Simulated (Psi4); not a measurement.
# C2H4O (acetaldehyde): MP2/def2-TZVP (density fitting with cc-pvdz-jkfit, density fitting for correlation, sweep point 2)

What is the vertical singlet–triplet gap of C2H4O (acetaldehyde) at MP2/def2-TZVP (density fitting with cc-pvdz-jkfit, density fitting for correlation, sweep point 2)? 

Program for the calculation: Psi4 1.11.

2 further runs of the same task are left out: 2 set aside as unsound or not needed.

**Experimental background.**

Acetaldehyde has been measured as a gas and as a molecule held in cold ices. Rotational constants have been determined for the doubly deuterated species CHD₂CHO in its ground vibrational state, by millimetre and submillimetre spectroscopy of low-pressure gas at room temperature. For the Out configuration, of $C_1$ symmetry, $A = 45141.6390(39)$, $B = 9176.20044(90)$ and $C = 8187.14615(81)$ MHz; for the higher-energy In configuration, of $C_s$ symmetry, $A = 47940.4115(57)$, $B = 8778.6906(14)$ and $C = 8175.0645(13)$ MHz [1].

In the singly deuterated species CH₂DCHO, the Out configuration lies above the In configuration by $15.55866(4)$ cm$^{-1}$, a value quoted from earlier work [1]. This is purely a difference in zero-point energy: a static calculation gives the two configurations the same energy.

The infrared bands come from ices, so the surroundings may shift them from their gas-phase positions. The C=O stretch lies at $1732.2$ cm$^{-1}$ in CO ice at 15 K [2], and at $1728$ cm$^{-1}$ for acetaldehyde formed in ultraviolet-irradiated CO:CH₄ ice, where a contribution from formaldehyde was assumed to be absent because none was seen on desorption [4]. In CH₃CH¹⁸O, formed in a reactive ice at 10 K, it lies at $1677$ cm$^{-1}$ [3], mainly because of the heavier oxygen.

The band of the symmetric CH₃ deformation mixed with CH wagging is at $1349.4$ cm$^{-1}$ in CO ice at 15 K [2]. In CH₃CH¹⁸O the CH₃ deformation is at $1351$ cm$^{-1}$ and the C–C stretch at $1133$ cm$^{-1}$, both within 1 cm$^{-1}$ of their positions in the main isotopologue [3].

In photoionisation mass spectrometry of the gas formed during CO₂ hydrogenation over activated CuFeO₂, the signal at $m/z = 44$ has an inflection at a photon energy of $10.25$ eV, assigned to acetaldehyde after other species of that mass were excluded [5]. The inflection served to identify the molecule and is not a precise ionisation energy.

Sources

[1] "Millimetre and sub-millimetre spectroscopy of doubly deuterated acetaldehyde (CHD2CHO) and first detection towards IRAS 16293-2422" (2023, arXiv:2301.06315)
[2] "Infrared spectra of complex organic molecules in astronomically relevant ice matrices. I. Acetaldehyde, ethanol, and dimethyl ether" (2017, arXiv:1712.04796)
[3] "Formation of complex molecules in translucent clouds: Acetaldehyde, vinyl alcohol, ketene, and ethanol via nonenergetic processing of C2H2 ice" (2020, arXiv:2002.06971)
[4] "Formation of NH2CHO and CH3CHO upon UV photoprocessing of interstellar ice analogs" (2020, arXiv:2004.01151)
[5] "Ambient-pressure hydrogenation of CO2 into long-chain olefins" (2022, doi:10.1038/s41467-022-29971-5)

This is context; the session makes no direct comparison.

**1. The structure to begin with**

C2H4O has 7 atoms, charge 0, and is taken as a singlet. As SMILES, `CC=O`. The shape is that of a GFN2-xTB optimisation.

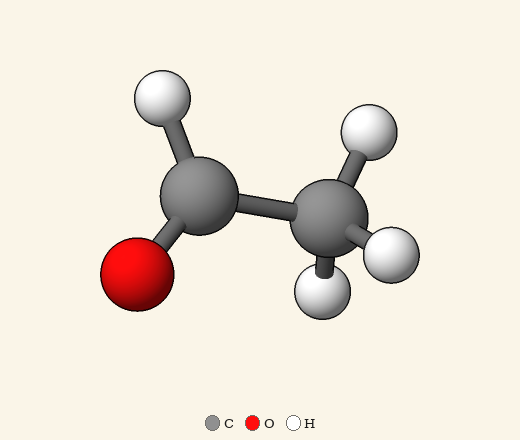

The structure, seen from a chosen angle (carbon grey, oxygen red, hydrogen white).

**2. The energy at MP2/def2-TZVP (density fitting with cc-pvdz-jkfit, density fitting for correlation, sweep point 2)**

Input file calc.inp:

```
memory 1600 MB

molecule mol {
  0 1
  C     -0.96001867     0.62001914    -0.43140558
  C      1.27208804    -0.79311805     0.59053941
  O      2.28318600    -2.53563451    -0.44198804
  H     -2.54544219    -0.68009353    -0.61527593
  H     -0.52286832     1.30464802    -2.32200098
  H     -1.49110730     2.18873749     0.77643177
  H      1.96416244    -0.10455855     2.44369934
  units bohr
  symmetry c1
}

set basis def2-TZVP
set puream true
set scf_type df
set num_frozen_docc 3
set df_basis_scf cc-pvdz-jkfit

energy("mp2")
```

Command:

```console
$ psi4 calc.inp calc.out -n 1
```

calc.out:

```text
[...]
  Running in c1 symmetry.
[...]
  Nuclear repulsion =   70.053335441006951
[...]
  Multiplicity = 1
[...]
  Nalpha       = 12
  Nbeta        = 12
[...]
    Number of basis functions: 117
[...]
   @DF-RHF iter   1:  -152.86307740220946   -6.79325e-01   4.09470e-03 DIIS/ADIIS
[...]
   @DF-RHF iter  12:  -152.97769272978098   -3.60956e-12   3.40375e-09 DIIS
[...]
    Orbital Energies [Eh]
    ---------------------
    Doubly Occupied:
       1A    -20.556199     2A    -11.333062     3A    -11.238175
       4A     -1.400454     5A     -1.022444     6A     -0.801613
       7A     -0.677149     8A     -0.628732     9A     -0.607310
      10A     -0.564363    11A     -0.505516    12A     -0.424472
[...]
  @DF-RHF Final Energy:  -152.97769272978098
   => Energetics <=
    Nuclear Repulsion Energy =             70.0533354410069506
    One-Electron Energy =                -346.5430794128931780
    Two-Electron Energy =                 123.5120512421052581
    Total Energy =                       -152.9776927297809834
[...]
 Multipole Moments:
 ------------------------------------------------------------------------------------
     Multipole            Electronic (a.u.)      Nuclear  (a.u.)        Total (a.u.)
 ------------------------------------------------------------------------------------
 L = 1.  Multiply by 2.5417464519 to convert [e a0] to [Debye]
 Dipole X            :          2.3034917           -2.9807422           -0.6772505
 Dipole Y            :         -2.1961693            3.1382027            0.9420334
 Dipole Z            :          0.0352472            0.3591991            0.3944463
 Magnitude           :                                                    1.2254318
[...]
```

It took 2.6 s on 1 thread of Intel Xeon Platinum 8488C (Sapphire Rapids), shared host; peak memory 0.23 GiB.

**3. The triplet at the same level**

Input file job.dat:

```
memory 1.6 GB

molecule m {
  0 3
  C     -0.96001867     0.62001914    -0.43140558
  C      1.27208804    -0.79311805     0.59053941
  O      2.28318600    -2.53563451    -0.44198804
  H     -2.54544219    -0.68009353    -0.61527593
  H     -0.52286832     1.30464802    -2.32200098
  H     -1.49110730     2.18873749     0.77643177
  H      1.96416244    -0.10455855     2.44369934
  units au
  symmetry c1
}

set basis def2-TZVP
set reference uhf
set puream true
set scf_type df
set num_frozen_docc 3
set df_basis_scf cc-pvdz-jkfit
set maxiter 150

energy("mp2")
print_variables()
```

Command:

```console
$ psi4 -i job.dat -o job.out -n 1
```

job.out:

```text
[...]
  Running in c1 symmetry.
[...]
  Nuclear repulsion =   70.053335441006951
[...]
  Multiplicity = 3
[...]
  Nalpha       = 13
  Nbeta        = 11
[...]
    Number of basis functions: 117
[...]
   @DF-UHF iter   1:  -152.73676146724935   -5.53010e-01   3.35580e-03 DIIS/ADIIS
[...]
   @DF-UHF iter  20:  -152.87038321534274   -1.46088e-11   4.98792e-09 DIIS
[...]
   @S^2 Observed:                2.019740013E+00
[...]
    Orbital Energies [Eh]
    ---------------------
    Alpha Occupied:
       1A    -20.651667     2A    -11.255953     3A    -11.236756
       4A     -1.513349     5A     -1.022432     6A     -0.841637
       7A     -0.754491     8A     -0.701757     9A     -0.680514
      10A     -0.571200    11A     -0.567872    12A     -0.494416
      13A     -0.274213
    Alpha Virtual:
      14A      0.149848    15A      0.181013    16A      0.218874
      17A      0.228715    18A      0.251025    19A      0.288125
      20A      0.330307    21A      0.333656    22A      0.361163
      23A      0.395774    24A      0.429912    25A      0.529011
[...]
  @DF-UHF Final Energy:  -152.87038321534274
   => Energetics <=
    Nuclear Repulsion Energy =             70.0533354410069506
    One-Electron Energy =                -346.2263198313270323
    Two-Electron Energy =                 123.3026011749773403
    Total Energy =                       -152.8703832153427697
  UHF NO Occupations:
  HONO-2 :   11  A 1.9971310
  HONO-1 :   12  A 1.0000000
[...]
 Multipole Moments:
 ------------------------------------------------------------------------------------
     Multipole            Electronic (a.u.)      Nuclear  (a.u.)        Total (a.u.)
 ------------------------------------------------------------------------------------
 L = 1.  Multiply by 2.5417464519 to convert [e a0] to [Debye]
 Dipole X            :          2.7040307           -2.9807422           -0.2767116
 Dipole Y            :         -2.7265240            3.1382027            0.4116787
 Dipole Z            :         -0.1613633            0.3591991            0.1978358
 Magnitude           :                                                    0.5340296
[...]
```

Run time: 3.3 s. Hardware: 1 thread of Intel Xeon Platinum 8488C (Sapphire Rapids), shared host; peak memory 0.23 GiB.

**4. Outcome**

At MP2/def2-TZVP (density fitting with cc-pvdz-jkfit, density fitting for correlation, sweep point 2), 3 core orbitals frozen:

```
                                                           quantity          value
                                              singlet: total energy  -153.53120 Eh
                       singlet: HOMO energy (Hartree–Fock orbitals)      -11.55 eV
                       singlet: LUMO energy (Hartree–Fock orbitals)        3.43 eV
                     singlet: HOMO–LUMO gap (Hartree–Fock orbitals)       14.98 eV
               singlet: correlation energy (3 core orbitals frozen)     -553.5 mEh
                                              triplet: total energy  -153.37116 Eh
triplet: HOMO energy (Hartree–Fock orbitals) (highest over α and β)       -7.46 eV
 triplet: LUMO energy (Hartree–Fock orbitals) (lowest over α and β)        1.54 eV
               triplet: correlation energy (3 core orbitals frozen)     -500.8 mEh
                         triplet: ⟨S²⟩ of the reference determinant          2.020
                   vertical energy of the triplet above the singlet       4.355 eV
```

At this shape the triplet lies 4.35 eV (100 kcal/mol) above the singlet.
